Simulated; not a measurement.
**Single-point calculation of GaIr**

System: GaIr (Pm-3m, 2 atoms in the cell).
Method: DFT LDA, scalar-relativistic, plane waves, PAW, no spin polarisation.

The structure derives from an entry of the Crystallography Open Database. Figures and captions count atoms from 1; the log counts them from 0 in places.

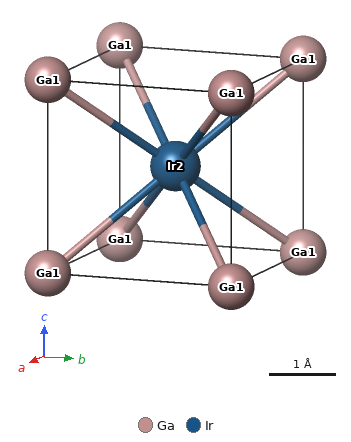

The structure (ball-and-stick view of the cell of the calculation, seen slightly off an axis; atoms are numbered from 1 in the order of the input).

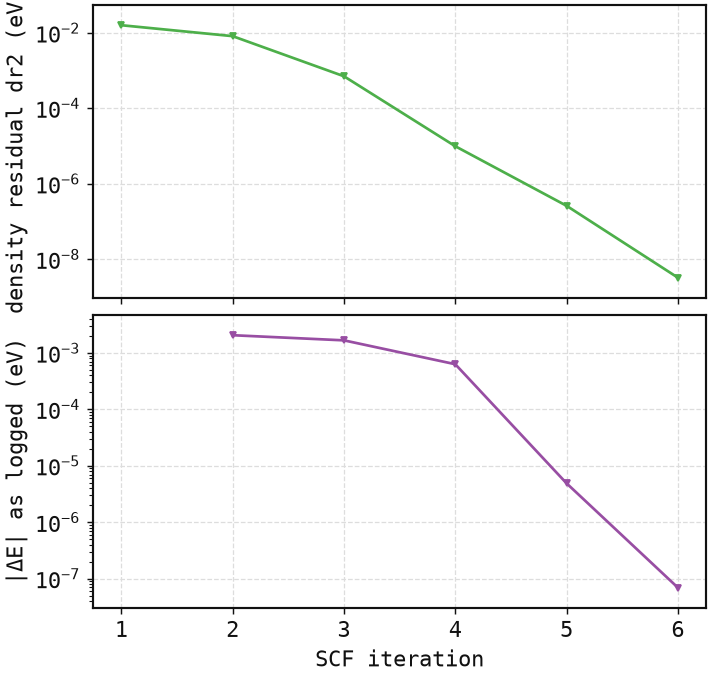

Convergence of the self-consistent field: density residual dr2 and size of the energy change against the SCF iteration. The residual falls at every step.

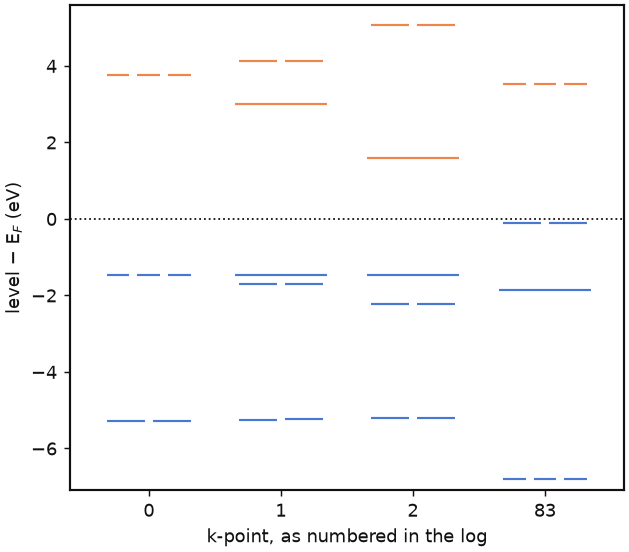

Kohn–Sham levels near the Fermi level (dotted) at the few k-points that the log prints; levels within 0.02 eV of each other stand side by side. The system is metallic on the full mesh.

The input that produced these results follows, with the program's output.

## The input
```yaml
crystal:
  lattice:
    - [3.004, 0.0, 0.0]
    - [0.0, 3.004, 0.0]
    - [0.0, 0.0, 3.004]
  atoms:
    - { symbol: Ga, position: [0.0, 0.0, 0.0] }
    - { symbol: Ir, position: [0.5, 0.5, 0.5] }
basis:
  ecutwfc: 420
  fft_grid_basis: typed
kpoints:
  mp_grid: { grid: [12, 12, 12] }
hamiltonian:
  xc: lda
  pseudopotentials: { kind: paw }
scf:
  occupations: { method: gaussian, width: 0.05 }
output:
  forces: true
  stress: true
  eigenvalues: true
  bader: true
  write_density: true
  volumetric_format: npy
```

Launched with:
```bash
dft run input.yaml --threads 1 --pin off --max-ram 2560MiB --backend cpu --events-out ev --progress --plain --runs-dir out
```

## Log
```
Engine: dft, aarch64-unknown-linux-gnu
Pseudopotentials: kind: paw
Pseudopotential: Ga, paw, valence charge 13, recommended cutoff 420 eV (normal), Ga.paw
Pseudopotential: Ir, paw, valence charge 17, recommended cutoff 420 eV (normal), Ir.paw
Functional definition: SPW92
  exchange = slater_x
  correlation = pw_c
Crystal: 2 atoms, lattice volume = 27.108 Å³
Basis set: ecut = 420 eV, 515 PW (Γ)
Bands: 19, of which v1, the nominal top of the filled ones, is band 15 counted from 1 (14 counted from 0)
Symmetry: 48 space group operations
Space group: Pm-3m (ITA 221), of the structure as read, at distance tolerance 3.0e-5 Å
k-points: 84 of 1728
Non-local potential: Ga, projectors of the file, l = 0: 2, l = 1: 2, l = 2: 3, l = 3: 1
Non-local potential: Ir, projectors of the file, l = 0: 3, l = 1: 2, l = 2: 2, l = 3: 1
PAW form: soft (Blöchl's): semilocal exchange-correlation on the pseudo side does not see the compensation charge
PAW frozen core: Ga, regenerated for the run's functional, and the local potential with it (the file was generated under x = pbe(κ = 0.804, μ = 0.2195149727645171), c = pbe(β = 0.06672455060314922))
PAW frozen core: Ir, regenerated for the run's functional, and the local potential with it (the file was generated under x = pbe(κ = 0.804, μ = 0.2195149727645171), c = pbe(β = 0.06672455060314922))
PAW one-centre angular grid: Ga, 590 points (default); XC on 64 Gauss nodes
PAW one-centre angular grid: Ir, 590 points (default); XC on 64 Gauss nodes
Initial density: superposition of atomic densities (neutral atoms: chi_scale 0, normalization atom), corrected by the library's trained network
Initial wavefunctions: pseudopotential atomic-orbital guess
Functional: x = slater, c = lda
SCF iter   1: F=—  HF=-15371.180250 eV  |F-HF|=—  |Δ(HF+E_count)|=         —  Δρ=9.82e-3  dr2=1.59e-2  ethr=1.77e-3  ⟨swp⟩=4.7  Hψ=6678  notcnv=0
preconditioner: auto → none  [metal: Δε(μ)=0.034 eV  Ē_g=14.598 eV  σ=0.050 eV  W_gap=0.34  n_scr=6 (ndim 8)  ℏωp=33.5 eV  f_vac=0.000  D(μ)=0.49/eV (n_scr^D=0)  sad-step TF]
SCF iter   2: F=—  HF=-15371.178186 eV  |F-HF|=—  |Δ(HF+E_count)|=   2.06e-3  Δρ=5.62e-3  dr2=8.16e-3  ethr=5.29e-5  ⟨swp⟩=2.0  Hψ=2845  notcnv=0
SCF iter   3: F=—  HF=-15371.176513 eV  |F-HF|=—  |Δ(HF+E_count)|=   1.67e-3  Δρ=2.51e-3  dr2=7.05e-4  ethr=2.72e-5  ⟨swp⟩=2.0  Hψ=2799  notcnv=0
SCF iter   4: F=—  HF=-15371.175882 eV  |F-HF|=—  |Δ(HF+E_count)|=   6.31e-4  Δρ=2.83e-4  dr2=9.84e-6  ethr=2.35e-6  ⟨swp⟩=2.0  Hψ=2433  notcnv=0
SCF iter   5: F=—  HF=-15371.175886 eV  |F-HF|=—  |Δ(HF+E_count)|=   4.89e-6  Δρ=4.87e-5  dr2=2.59e-7  ethr=3.28e-8  ⟨swp⟩=2.2  Hψ=2252  notcnv=0
SCF iter   6: F=-15371.175886 eV  HF=-15371.175886 eV  |F-HF|=3.91e-9  |Δ(HF+E_count)|=   6.93e-8  Δρ=4.48e-6  dr2=3.22e-9  ethr=3.33e-10  ⟨swp⟩=4.8  Hψ=6541  notcnv=0
SCF 1 converged in 6 iterations: F = -15371.175886 eV  dr2 = 3.22e-9
  greatest PAW one-centre occupation: 1.000 electrons in one spin orbital (limit 2), on the Ir atom at site 1 (counted from 0), in its partial waves of l = 0
SCF converged after 6 iterations
Free energy (F): -15371.175886 eV
Harris-Foulkes:  -15371.175886 eV  (|F-HF|=3.91e-9)
Internal energy: -15371.175434 eV  (E = F + TS)
E sigma→0 (E₀):  -15371.175660 eV
Entropy (-TS):   -0.000452 eV (-0.226 meV/atom)
Fermi energy:    20.761376 eV
--- Per-component energies (eV) ---
  E_band       = -70.956143
  E_kinetic    = 745.698380
  E_local      = -2607.653336  (includes V_loc(G=0)·N_el)
  E_nonlocal   = 508.761715
  E_hartree    = 1149.845496
  E_xc         = -337.206631
  E_vxc        = -361.143434  (∫ρ·V_xc dr)
  E_paw        = -10868.693161  (= ΣΔE_a)
  E_vpaw       = -656.309588  (= ΣTr[D̂ρ^β])
  E_aug_tail   = -0.000063  (compensation charges beyond the density's cutoff)
  E_ewald      = -3964.067916
  E_core_change = 2.140082  (= ΣΔE_core)
  E_smearing   = -0.000452  (= −TS)
  E_closure    = -0.000000  (closes the sum)
  Σ components = -15371.175886   (vs F -15371.175886, Δ=0.00e0)
--- Forces (eV/Å), atoms counted from 1 ---
  atom   1  Ga    -0.00000000     0.00000000    -0.00000000
  atom   2  Ir     0.00000000    -0.00000000     0.00000000
  max |Σ_I F_I| component: 1.06e-28 eV/Å
--- Stress (GPa, compression-positive) ---
       -1.453655       0.000000       0.000000
        0.000000      -1.453655       0.000000
        0.000000       0.000000      -1.453655
  P = ⅓ Tr σ = -1.4537 GPa (-14.537 kbar)
--- Band table (eV; the first three rows and the last of 84) ---
  k-point 0: bands = ["-71.8749", "-28.6690", "-28.6690", "-28.6690", "5.0322", "5.0322", "5.2961", "5.2961", "5.2961", "7.7019", "15.4879", "15.4879", "19.2843", "19.2843", "19.2843", "24.5197", "24.5197", "24.5197", "30.0432"]
  k-point 1: bands = ["-71.8746", "-28.6794", "-28.6682", "-28.6682", "5.0369", "5.0493", "5.2927", "5.2927", "5.2983", "7.8430", "15.5082", "15.5261", "19.0535", "19.0535", "19.2873", "23.7661", "24.8882", "24.8882", "30.6125"]
  k-point 2: bands = ["-71.8736", "-28.7077", "-28.6659", "-28.6659", "5.0497", "5.0954", "5.2835", "5.2835", "5.3042", "8.2607", "15.5647", "15.5652", "18.5251", "18.5251", "19.2957", "22.3634", "25.8320", "25.8320", "31.2957"]
  k-point 83: bands = ["-71.8592", "-28.7899", "-28.7899", "-28.7899", "5.1429", "5.1429", "5.1429", "5.4610", "5.4610", "13.9637", "13.9637", "13.9637", "18.9140", "20.6671", "20.6671", "24.2884", "24.2884", "24.2884", "27.0910"]
--- Bader charges: 2 sites ---
  site symbol  charge [e]  shift [e]
     0     Ga      0.7685     0.0012
     1     Ir     -0.7685     0.0012
  estimated error of the sums over rays = 7.0e-4 e
```

## Key numbers

```csv
quantity,value
outcome,converged
space group (tolerance 0.01 Å),Pm-3m (221)
electrons treated,30
free energy,−15371.1759 eV
Fermi energy,20.761 eV
gap on the k-point mesh,none (metallic)
pressure,−1.45 GPa
largest force (length of the vector),under 0.001 eV/Å
hardware,"1 thread of Arm Neoverse N1, 98 GiB of memory available, shared host"
wall time,23 s
peak memory,0.32 GiB
```

## Remarks

Spin–orbit coupling is left out, which matters for Ir.
